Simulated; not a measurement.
**BaNaCeBiO6 (F-43m): the gap up the ladder of methods**

What gap does each level of theory give for BaNaCeBiO6 (F-43m), and in what time?

Calculated with an electronic-structure code; density functionals, hybrids and G0W0, plane waves, PAW.

In doubt: a part-filled 4f shell, where there is one, can sit in one of many states (step 5), so energies may not be the lowest and differences between runs may mislead; derivatives with an open 4f shell can jump between states (step 5), which bears on forces and vibrations.

### 1. The structure

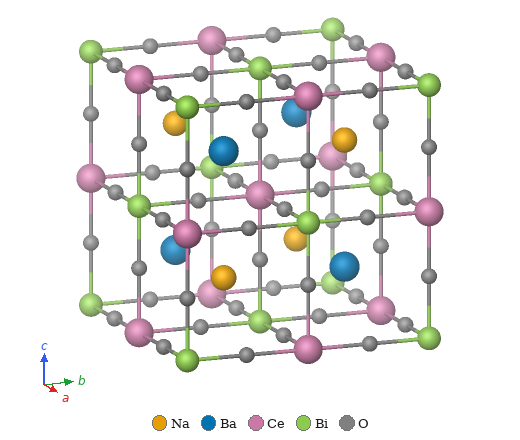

The cell as given, slightly off an axis (sodium orange, barium blue, cerium pink, bismuth green, oxygen grey). This picture shows the conventional cell, with its axes. Some periodic images of atoms are drawn too.

The cell and positions are those that the Materials Project relaxed with its own functionals (PBE, PBE+U or r2SCAN), kept fixed. In the band run's own cell and settings the largest force is 0.13 eV/Å. Spin-orbit coupling is left out unless a step names it.

The logs state that the PAW files were generated under PBE.

### 2. LDA on the 6×6×6 mesh

This step: DFT, LDA, plane waves, PAW; PAW set soft_1.

input.yaml reads:

```yaml
crystal:
  lattice:
    - [0.0, 4.34605059, 4.34605059]
    - [4.34605059, 0.0, 4.34605059]
    - [4.34605059, 4.34605059, 0.0]
  atoms:
    - { symbol: Na, position: [0.25, 0.25, 0.25] }
    - { symbol: Ba, position: [0.75, 0.75, 0.75] }
    - { symbol: Ce, position: [0.5, 0.5, 0.5] }
    - { symbol: Bi, position: [0.0, 0.0, 0.0] }
    - { symbol: O, position: [0.75481785, 0.24518215, 0.24518215] }
    - { symbol: O, position: [0.24518215, 0.75481785, 0.75481785] }
    - { symbol: O, position: [0.75481785, 0.75481785, 0.24518215] }
    - { symbol: O, position: [0.24518215, 0.24518215, 0.75481785] }
    - { symbol: O, position: [0.24518215, 0.75481785, 0.24518215] }
    - { symbol: O, position: [0.75481785, 0.24518215, 0.75481785] }
kpoints:
  mp_grid: { grid: [6, 6, 6] }
  band_path:
    path:
      - [0.0, 0.0, 0.0]
      - [-0.5, -0.5, 0.0]
      - [-0.375, -0.375, 0.25]
      - [-0.375, 0.0, 0.375]
      - [0.0, 0.0, 0.5]
      - [-0.5, -0.25, 0.25]
    npoints: 1
hamiltonian:
  xc: lda
  pseudopotentials: { kind: paw, paw: { folder: soft_1 }, xc_functional: pbe }
scf:
  occupations: { method: fixed }
  n_extra_bands: 7
output:
  eigenvalues: true
  forces: true
  stress: true
```

The run is started by

```console
> dft run input.yaml --threads 2 --pin off --max-ram 92160MiB --backend cuda --events-out ev --progress --plain --runs-dir out --devices 1 --max-vram 13GiB
```

Numbers of over 12 decimals in the logs are rounded to 6 here.

Log:

```text
scf.n_extra_bands = 7 over 41 filled bands (N_el = 82.0): the run solves 48 bands
GPUs: using 1 of 1 available (devices: 1).
Engine: dft, x86_64-unknown-linux-gnu
Pseudopotentials: kind: paw
Pseudopotential: Na, paw, valence charge 9, recommended cutoff 420 eV (normal), soft_1/Na.paw
Pseudopotential: Ba, paw, valence charge 10, recommended cutoff 420 eV (normal), soft_1/Ba.paw
Pseudopotential: Ce, paw, valence charge 12, recommended cutoff 420 eV (normal), soft_1/Ce.paw
Pseudopotential: Bi, paw, valence charge 15, recommended cutoff 420 eV (normal), soft_1/Bi.paw
Pseudopotential: O, paw, valence charge 6, recommended cutoff 420 eV (normal), soft_1/O.paw
Functional definition: SPW92
  exchange = slater_x
  correlation = pw_c
device memory: the entry about to start is reckoned to put 3.2 GiB on a device that reports 31.4 GiB free (of which the cap on the GPU budget leaves the run 13.0 GiB)
GPU FFT provider: cuFFT
GPU libraries: cuBLAS 13.8.2, cuFFT 12.4.0, cuSOLVER 12.3.4
Crystal: 10 atoms, lattice volume = 164.178 Å³
Basis set: ecut = 420 eV, 3143 PW (Γ)
Bands: 48, of which v1, the nominal top of the filled ones, is band 41 counted from 1 (40 counted from 0)
Symmetry: 24 space group operations
Space group: F-43m (ITA 216), of the structure as read, at distance tolerance 5.5e-5 Å
k-points: 16 of 216 (time reversal used)
Non-local potential: Na, projectors of the file, l = 0: 3, l = 1: 2, l = 2: 1
Non-local potential: Ba, projectors of the file, l = 0: 3, l = 1: 2, l = 2: 2, l = 3: 2
Non-local potential: Ce, projectors of the file, l = 0: 3, l = 1: 2, l = 2: 2, l = 3: 3
Non-local potential: Bi, projectors of the file, l = 0: 2, l = 1: 2, l = 2: 2, l = 3: 1
Non-local potential: O, projectors of the file, l = 0: 2, l = 1: 2, l = 2: 1
PAW form: soft (Blöchl's): semilocal exchange-correlation on the pseudo side does not see the compensation charge
PAW frozen core: Na, regenerated for the run's functional, and the local potential with it (the file was generated under x = pbe(κ = 0.804, μ = 0.219515), c = pbe(β = 0.066725))
PAW frozen core: Ba, regenerated for the run's functional, and the local potential with it (the file was generated under x = pbe(κ = 0.804, μ = 0.219515), c = pbe(β = 0.066725))
PAW frozen core: Ce, regenerated for the run's functional, and the local potential with it (the file was generated under x = pbe(κ = 0.804, μ = 0.219515), c = pbe(β = 0.066725))
PAW frozen core: Bi, regenerated for the run's functional, and the local potential with it (the file was generated under x = pbe(κ = 0.804, μ = 0.219515), c = pbe(β = 0.066725))
PAW frozen core: O, regenerated for the run's functional, and the local potential with it (the file was generated under x = pbe(κ = 0.804, μ = 0.219515), c = pbe(β = 0.066725))
PAW one-centre angular grid: Na, 110 points (default); XC on 64 Gauss nodes
PAW one-centre angular grid: Ba, 194 points (default); XC on 64 Gauss nodes
PAW one-centre angular grid: Ce, 590 points (default); XC on 64 Gauss nodes
PAW one-centre angular grid: Bi, 590 points (default); XC on 64 Gauss nodes
PAW one-centre angular grid: O, 110 points (default); XC on 64 Gauss nodes
Initial density: superposition of atomic densities (chi_scale 0.1, normalization cell, long waves kept (reshape's long-wave potential 0.01 eV rms))
Initial wavefunctions: pseudopotential atomic-orbital guess
GPU buffer pool allocated for 91125 grid points (all kernels)
GPU transforms: local potential and band sums: pruned to the plane-wave sphere, on 45×45×45
Functional: x = slater, c = lda
SCF iter   1: F=—  HF=-29077.394140 eV  |F-HF|=—  |Δ(HF+E_count)|=         —  Δρ=3.06e-1  dr2=2.60e2  ethr=3.10e-3  ⟨swp⟩=4.2  Hψ=2771  notcnv=0  defer=35
preconditioner: auto → Resta (q_TF=auto, 2.430 Å⁻¹)  ε∞=6.6  [insulator: Δε(μ)=0.000 eV  Ē_g=10.633 eV  n_scr=50 (ndim 8)  ℏωp=25.3 eV  f_vac=0.000  ε∞_Penn≈6.6]
SCF iter   2: F=—  HF=-29110.782485 eV  |F-HF|=—  |Δ(HF+E_count)|=    3.34e1  Δρ=2.24e-1  dr2=9.15e1  ethr=3.10e-3  ⟨swp⟩=5.4  Hψ=2824  notcnv=0  defer=75
SCF iter   3: F=—  HF=-29085.032869 eV  |F-HF|=—  |Δ(HF+E_count)|=    2.57e1  Δρ=1.30e-1  dr2=3.34e1  ethr=3.10e-3  ⟨swp⟩=3.7  Hψ=2041  notcnv=0  defer=73
SCF iter   4: F=—  HF=-29072.353448 eV  |F-HF|=—  |Δ(HF+E_count)|=    1.27e1  Δρ=6.45e-2  dr2=8.23e0  ethr=3.10e-3  ⟨swp⟩=4.2  Hψ=1807  notcnv=0  defer=61
SCF iter   5: F=—  HF=-29072.179339 eV  |F-HF|=—  |Δ(HF+E_count)|=   1.74e-1  Δρ=2.04e-1  dr2=9.78e1  ethr=3.10e-3  ⟨swp⟩=3.9  Hψ=1758  notcnv=0  defer=52  recentre
SCF iter   6: F=—  HF=-29073.701861 eV  |F-HF|=—  |Δ(HF+E_count)|=    1.52e0  Δρ=6.86e-2  dr2=1.08e1  ethr=3.10e-3  ⟨swp⟩=4.2  Hψ=2561  notcnv=0  defer=78
SCF iter   7: F=—  HF=-29071.856952 eV  |F-HF|=—  |Δ(HF+E_count)|=    1.84e0  Δρ=5.36e-2  dr2=6.77e0  ethr=3.10e-3  ⟨swp⟩=3.9  Hψ=1889  notcnv=0  defer=64
SCF iter   8: F=—  HF=-29070.163814 eV  |F-HF|=—  |Δ(HF+E_count)|=    1.69e0  Δρ=2.33e-2  dr2=1.26e0  ethr=3.10e-3  ⟨swp⟩=3.7  Hψ=2265  notcnv=0  defer=72
SCF iter   9: F=—  HF=-29069.970040 eV  |F-HF|=—  |Δ(HF+E_count)|=   1.94e-1  Δρ=1.04e-2  dr2=2.46e-1  ethr=1.53e-3  ⟨swp⟩=3.4  Hψ=977  notcnv=0  defer=53
SCF iter  10: F=—  HF=-29069.934756 eV  |F-HF|=—  |Δ(HF+E_count)|=   3.53e-2  Δρ=2.21e-3  dr2=1.17e-2  ethr=3.00e-4  ⟨swp⟩=2.8  Hψ=1020  notcnv=0  defer=57
SCF iter  11: F=—  HF=-29069.935826 eV  |F-HF|=—  |Δ(HF+E_count)|=   1.07e-3  Δρ=2.57e-3  dr2=1.54e-2  ethr=1.43e-5  ⟨swp⟩=2.8  Hψ=944  notcnv=0  defer=76
SCF iter  12: F=—  HF=-29069.933823 eV  |F-HF|=—  |Δ(HF+E_count)|=   2.00e-3  Δρ=6.43e-4  dr2=9.98e-4  ethr=1.43e-5  ⟨swp⟩=3.6  Hψ=1516  notcnv=0  defer=80
SCF iter  13: F=—  HF=-29069.933600 eV  |F-HF|=—  |Δ(HF+E_count)|=   2.23e-4  Δρ=2.16e-4  dr2=1.10e-4  ethr=1.22e-6  ⟨swp⟩=2.8  Hψ=1062  notcnv=0  defer=77
SCF iter  14: F=—  HF=-29069.933591 eV  |F-HF|=—  |Δ(HF+E_count)|=   8.73e-6  Δρ=1.63e-4  dr2=6.49e-5  ethr=1.34e-7  ⟨swp⟩=1.2  Hψ=743  notcnv=0  defer=63
SCF iter  15: F=—  HF=-29069.933762 eV  |F-HF|=—  |Δ(HF+E_count)|=   1.71e-4  Δρ=1.49e-5  dr2=3.91e-7  ethr=7.92e-8  ⟨swp⟩=2.3  Hψ=919  notcnv=0  defer=71
SCF iter  16: F=-29069.933762 eV  HF=-29069.933762 eV  |F-HF|=5.10e-9  |Δ(HF+E_count)|=   7.60e-8  Δρ=1.94e-6  dr2=7.72e-9  ethr=1.22e-10  ⟨swp⟩=12.9  Hψ=4040  notcnv=0
SCF 1 converged in 16 iterations: F = -29069.933762 eV  dr2 = 7.72e-9
[...]
device memory: the entry about to start is reckoned to put 2.3 GiB on a device that reports 31.6 GiB free (of which the cap on the GPU budget leaves the run 13.0 GiB)
NSCF: frozen V_eff on 6 k-points
SCF converged after 16 iterations
Free energy (F): -29069.933762 eV
Harris-Foulkes:  -29069.933762 eV  (|F-HF|=5.10e-9)
Internal energy: -29069.933762 eV  (E = F + TS)
E sigma→0 (E₀):  -29069.933762 eV
Fermi energy:    6.728238 eV
--- Per-component energies (eV) ---
  E_band       = -424.137931
  E_kinetic    = 1763.612943
  E_local      = -5711.054995  (includes V_loc(G=0)·N_el)
  E_nonlocal   = 1218.983141
  E_hartree    = 2058.586992
  E_xc         = -948.360304
  E_vxc        = -1018.550201  (∫ρ·V_xc dr)
  E_paw        = -21963.399780  (= ΣΔE_a)
  E_vpaw       = -794.305447  (= ΣTr[D̂ρ^β])
  E_aug_tail   = 0.004991  (compensation charges beyond the density's cutoff)
  E_ewald      = -5489.741393
  E_core_change = 1.434644  (= ΣΔE_core)
  E_smearing   = -0.000000  (= −TS)
  E_closure    = -0.000000  (closes the sum)
  Σ components = -29069.933762   (vs F -29069.933762, Δ=0.00e0)
--- Forces (eV/Å), atoms counted from 1 ---
  atom   1  Na     0.00000000    -0.00000000     0.00000000
  atom   2  Ba     0.00000000    -0.00000000    -0.00000000
  atom   3  Ce    -0.00000000     0.00000000    -0.00000000
  atom   4  Bi     0.00000000    -0.00000000     0.00000000
  atom   5  O     -0.17195287     0.00000000     0.00000000
  atom   6  O      0.17195287    -0.00000000     0.00000000
  atom   7  O      0.00000000    -0.00000000     0.17195287
  atom   8  O     -0.00000000     0.00000000    -0.17195287
  atom   9  O     -0.00000000    -0.17195287     0.00000000
  atom  10  O      0.00000000     0.17195287    -0.00000000
  max |Σ_I F_I| component: 9.14e-17 eV/Å
--- Stress (GPa, compression-positive) ---
       -7.972636       0.000000      -0.000000
        0.000000      -7.972636       0.000000
       -0.000000       0.000000      -7.972636
  P = ⅓ Tr σ = -7.9726 GPa (-79.726 kbar)
--- Band table (eV; the first three rows and the last of 16) ---
  k-point 0: bands = [... 37 lower, 5.7165, 6.7282, 6.7282, 6.7282, 8.7951, 8.8487, 9.0924, 9.0924, ... 3 higher]
  k-point 1: bands = [... 37 lower, 5.7681, 6.6437, 6.6437, 6.6545, 8.7022, 8.7986, 9.0819, 9.0819, ... 3 higher]
  k-point 2: bands = [... 37 lower, 5.9149, 6.4737, 6.4853, 6.4853, 8.5760, 8.8039, 9.0644, 9.0644, ... 3 higher]
  k-point 15: bands = [... 37 lower, 5.8133, 5.8266, 6.1543, 6.5811, 8.4150, 8.8096, 9.0342, 9.0484, ... 3 higher]
```

The job ended after 14 s (1 × NVIDIA H100 80GB HBM3 (shared by 6 runs) with 2 threads of AMD EPYC 7R13 (Zen 3), shared host; peak memory 0.98 GiB; 22 s of CPU time).

In the SCF lines HF is the Harris–Foulkes energy and dr2 the Hartree energy of the density residual, in eV; the loop may stop once dr2 is under the threshold and the program's other checks hold. Hψ counts applications of the Hamiltonian.

This step gave:

| Property | Result |
| --- | --- |
| pressure | -7.973 GPa |
| gap | 1.592 eV |
| valence top at | Γ |
| conduction bottom at | X |
| least direct gap | 1.613 eV |

Over mesh and listed points the gap is 1.592 eV, from k = Γ to k = (-0.500, -0.500, 0.000). The least direct gap found is 1.613 eV, at k = (-0.500, -0.500, 0.000). The pressure in this cell is -8 GPa; the cell is kept. The program's warnings for this run: metallic iterate.

### 3. PBEsol on the 6×6×6 mesh

This step: DFT, PBEsol, plane waves, PAW; PAW set soft_1.

input.yaml, as its differences from that of step 2:

```diff
@@ -28,3 +28,3 @@
 hamiltonian:
-  xc: lda
+  xc: pbesol
   pseudopotentials: { kind: paw, paw: { folder: soft_1 }, xc_functional: pbe }
```

Log:

```text
[...]
GPUs: using 1 of 1 available (devices: 1).
[...]
GPU FFT provider: cuFFT
GPU libraries: cuBLAS 13.8.2, cuFFT 12.4.0, cuSOLVER 12.3.4
Crystal: 10 atoms, lattice volume = 164.178 Å³
Basis set: ecut = 420 eV, 3143 PW (Γ), exchange–correlation on 90×90×90 points (8 copies of the dense FFT grid, shifted against one another)
Bands: 48, of which v1, the nominal top of the filled ones, is band 41 counted from 1 (40 counted from 0)
Symmetry: 24 space group operations
[...]
k-points: 16 of 216 (time reversal used)
[...]
GPU buffer pool allocated for 91125 grid points (all kernels)
[...]
SCF iter   1: F=—  HF=-29446.372208 eV  |F-HF|=—  |Δ(HF+E_count)|=         —  Δρ=2.52e-1  dr2=1.84e2  ethr=3.10e-3  ⟨swp⟩=4.1  Hψ=2679  notcnv=0  defer=37
[...]
atom   5  O     -0.13071855     0.00000000     0.00000000
  atom   6  O      0.13071855    -0.00000000     0.00000000
  atom   7  O     -0.00000000    -0.00000000     0.13071855
  atom   8  O     -0.00000000     0.00000000    -0.13071855
  atom   9  O     -0.00000000    -0.13071855     0.00000000
  atom  10  O      0.00000000     0.13071855    -0.00000000
  max |Σ_I F_I| component: 4.05e-17 eV/Å
--- Stress (GPa, compression-positive) ---
       -4.884572      -0.000000      -0.000000
       -0.000000      -4.884572       0.000000
       -0.000000       0.000000      -4.884572
  P = ⅓ Tr σ = -4.8846 GPa (-48.846 kbar)
--- Band table (eV; the first three rows and the last of 16) ---
  k-point 0: bands = [... 37 lower, 5.9681, 6.9719, 6.9719, 6.9719, 9.0762, 9.1597, 9.3740, 9.3740, ... 3 higher]
  k-point 1: bands = [... 37 lower, 6.0166, 6.8885, 6.8885, 6.8986, 8.9995, 9.0798, 9.3636, 9.3636, ... 3 higher]
  k-point 2: bands = [... 37 lower, 6.1695, 6.7181, 6.7336, 6.7336, 8.8647, 9.0841, 9.3463, 9.3463, ... 3 higher]
  k-point 15: bands = [... 37 lower, 6.0659, 6.0806, 6.4061, 6.8265, 8.7027, 9.0893, 9.3162, 9.3303, ... 3 higher]
[key lines of the parts left out:]
SCF converged after 18 iterations
Free energy (F): -29439.706163 eV
Fermi energy:    6.971942 eV
```

It took 11 s on 1 × NVIDIA H100 80GB HBM3 (shared by 6 runs) with 2 threads; peak memory 1 GiB; 18 s of CPU time.

Numbers from this step:

```
pressure             : -4.885 GPa
gap                  : 1.639 eV
valence top at       : Γ
conduction bottom at : X
least direct gap     : 1.660 eV
```

Over mesh and listed points the gap is 1.639 eV, from k = Γ to k = (-0.500, -0.500, 0.000). The least direct gap found is 1.660 eV, at k = (-0.500, -0.500, 0.000). The pressure in this cell is -5 GPa; the cell is kept. PBEsol against LDA: 1.639 − 1.592 = +0.047 eV, with the same mesh, files and cutoff, and both edges at the same k points. The program's warnings for this run: metallic iterate.

### 4. PBE on the 6×6×6 mesh

Levels along a band path and on the mesh show where this functional puts the band edges.

This step: DFT, PBE, plane waves, PAW; PAW set soft_1.

input.yaml, as its differences from that of step 3:

```diff
@@ -20,14 +20,10 @@
     path:
-      - [0.0, 0.0, 0.0]
-      - [-0.5, -0.5, 0.0]
-      - [-0.375, -0.375, 0.25]
-      - [-0.375, 0.0, 0.375]
-      - [0.0, 0.0, 0.5]
-      - [-0.5, -0.25, 0.25]
-    npoints: 1
+      - [[0.0, 0.0, 0.0], [-0.5, -0.5, 0.0], [-0.375, -0.375, 0.25]]
+      - [[-0.375, 0.0, 0.375], [0.0, 0.0, 0.0], [0.0, 0.0, 0.5], [-0.5, -0.25, 0.25], [-0.5, -0.5, 0.0]]
+    npoints: 10
 hamiltonian:
-  xc: pbesol
-  pseudopotentials: { kind: paw, paw: { folder: soft_1 }, xc_functional: pbe }
+  xc: pbe
+  pseudopotentials: { kind: paw, paw: { folder: soft_1 } }
 scf:
-  occupations: { method: fixed }
+  occupations: { method: fermi_dirac, width: 0.02 }
   n_extra_bands: 7
@@ -37 +33,5 @@
   stress: true
+  write_density: true
+  write_potential: true
+  elf: true
+  volumetric_format: npy
```

Log:

```text
[...]
GPUs: using 1 of 1 available (devices: 1).
[...]
GPU FFT provider: cuFFT
GPU libraries: cuBLAS 13.8.2, cuFFT 12.4.0, cuSOLVER 12.3.4
Crystal: 10 atoms, lattice volume = 164.178 Å³
Basis set: ecut = 420 eV, 3143 PW (Γ), exchange–correlation on 90×90×90 points (8 copies of the dense FFT grid, shifted against one another)
[...]
k-point 0: bands = [... 37 lower, 6.1216, 7.1093, 7.1093, 7.1093, 9.2222, 9.3557, 9.5189, 9.5189, ... 3 higher]
  k-point 1: bands = [... 37 lower, 6.1700, 7.0280, 7.0280, 7.0373, 9.1727, 9.2256, 9.5089, 9.5089, ... 3 higher]
  k-point 2: bands = [... 37 lower, 6.3223, 6.8598, 6.8773, 6.8773, 9.0227, 9.2297, 9.4922, 9.4922, ... 3 higher]
  k-point 15: bands = [... 37 lower, 6.2221, 6.2352, 6.5564, 6.9670, 8.8702, 9.2346, 9.4635, 9.4770, ... 3 higher]
[key lines of the parts left out:]
SCF converged after 11 iterations
Free energy (F): -29822.318799 eV
Fermi energy:    7.964596 eV
P = ⅓ Tr σ = -0.9330 GPa (-9.330 kbar)
```

Run time: 5.4 s. Hardware: 1 × NVIDIA H100 80GB HBM3 (shared by 6 runs) with 2 threads; peak memory 1.1 GiB; 6 s of CPU time.

Numbers from this step:

* pressure: -0.9330 GPa
* gap: 1.684 eV
* valence top at: Γ
* conduction bottom at: X
* least direct gap: 1.705 eV

Over mesh and path the gap is 1.684 eV, from k = Γ to k = (-0.500, -0.500, 0.000). The least direct gap found is 1.705 eV, at k = (-0.500, -0.500, 0.000). PBE against PBEsol: 1.684 − 1.639 = +0.045 eV, with the same mesh, files and cutoff, and both edges at the same k points.

### 5. PBE+SOC on the 6×6×6 mesh

This run has two-component orbitals with spin-orbit coupling.

This step: DFT, PBE with spin-orbit coupling, plane waves, PAW; PAW set soft_1.

input.yaml, as its differences from that of step 4:

```diff
@@ -20,11 +20,18 @@
     path:
-      - [[0.0, 0.0, 0.0], [-0.5, -0.5, 0.0], [-0.375, -0.375, 0.25]]
-      - [[-0.375, 0.0, 0.375], [0.0, 0.0, 0.0], [0.0, 0.0, 0.5], [-0.5, -0.25, 0.25], [-0.5, -0.5, 0.0]]
-    npoints: 10
+      - [0.0, 0.0, 0.0]
+      - [-0.5, -0.5, 0.0]
+      - [-0.375, -0.375, 0.25]
+      - [-0.375, 0.0, 0.375]
+      - [0.0, 0.0, 0.5]
+      - [-0.5, -0.25, 0.25]
+    npoints: 1
 hamiltonian:
   xc: pbe
-  pseudopotentials: { kind: paw, paw: { folder: soft_1 } }
+  pseudopotentials: { kind: paw_fr, paw: { folder: soft_1 } }
 scf:
-  occupations: { method: fermi_dirac, width: 0.02 }
-  n_extra_bands: 7
+  occupations: { method: fixed }
+  n_extra_bands: 14
+magnetization:
+  noncollinear: true
+  spin_orbit: true
 output:
@@ -33,5 +40 @@
   stress: true
-  write_density: true
-  write_potential: true
-  elf: true
-  volumetric_format: npy
```

Log:

```text
[...]
GPUs: using 1 of 1 available (devices: 1).
[...]
non-collinear run that drives no moment, with spin-orbit: no starting moment large enough to seed its density (crystal.atoms[].spin), no starting occupations that ask for one, no magnetisation constraint and no magnetic field, so the semilocal B_xc is pinned to zero
[...]
k-point 0: bands = [... 78 lower, 7.0986, 7.0986, 7.0986, 7.0986, 9.1482, 9.1482, 9.3771, 9.3771, ... 10 higher]
  k-point 1: bands = [... 78 lower, 7.0237, 7.0237, 7.0243, 7.0252, 9.1475, 9.1475, 9.1652, 9.1652, ... 10 higher]
  k-point 2: bands = [... 78 lower, 6.8459, 6.8459, 6.9142, 6.9154, 9.0076, 9.0076, 9.1526, 9.1526, ... 10 higher]
  k-point 15: bands = [... 78 lower, 6.5392, 6.5503, 6.9497, 6.9549, 8.8773, 8.8776, 9.1444, 9.1555, ... 10 higher]
[key lines of the parts left out:]
SCF converged after 20 iterations
Magnetization: |M| = 0.0000 μB,  M = (+0.0000, +0.0000, +0.0000) μB
Free energy (F): -29874.538265 eV
Fermi energy:    7.098598 eV
P = ⅓ Tr σ = -0.9948 GPa (-9.948 kbar)
```

It took 8.1 s on 1 × NVIDIA H100 80GB HBM3 (shared by 6 runs) with 2 threads; peak memory 1.2 GiB; 11 s of CPU time.

This step gave:

* pressure: -0.9948 GPa
* gap: 1.722 eV
* valence top at: Γ
* conduction bottom at: X
* least direct gap: 1.748 eV

Over mesh and listed points the gap is 1.722 eV, from k = Γ to k = (-0.500, -0.500, 0.000). The least direct gap found is 1.748 eV, at k = (-0.500, -0.500, 0.000). PBE+SOC against PBE: 1.722 − 1.684 = +0.038 eV, with the same mesh, set of files (read in its fully relativistic form for the spin-orbit run) and cutoff, and both edges at the same k points. The spin-orbit run sees mesh and listed points alone, so its gap is an upper bound: the coupling can move an edge off these points, the more so as this crystal has no centre of inversion, and the change over the zone, its sign included where it is small, is not known. The program's warnings for this run: metallic iterate.

(Continued in part 2 of 3.)

[Paths, hosts, dates, memory and timing lines, banners, echoed tables and standing remarks are left out of the program output.]

[Logs are printed without paths, hosts, clocks, repeated set-up lines and the standing remarks that a program may print on its own settings, such as how far it seeks lower states.]

[Runs of the session that timed out or met a known fault of the program may be left out.]

[Cells called generated may have been cut or substituted from an entry of the Crystallography Open Database or the Materials Project.]

[Hosts, paths, dates, database ids (printed as entryN), source tags and the programs' standing remarks are cut or masked in the printed files.]

[Where an RPA ε∞ is given, it is that of the G0W0 mesh and is not shown converged in it. Names of k-points follow the symmetry that the program found, which can be lower than the space group named. Band edges on a path are those of the sampled points; other points can move an edge, and change direct to indirect where valleys lie close.]

[Hybrid gaps are those of their k-mesh and are not shown converged in it.]
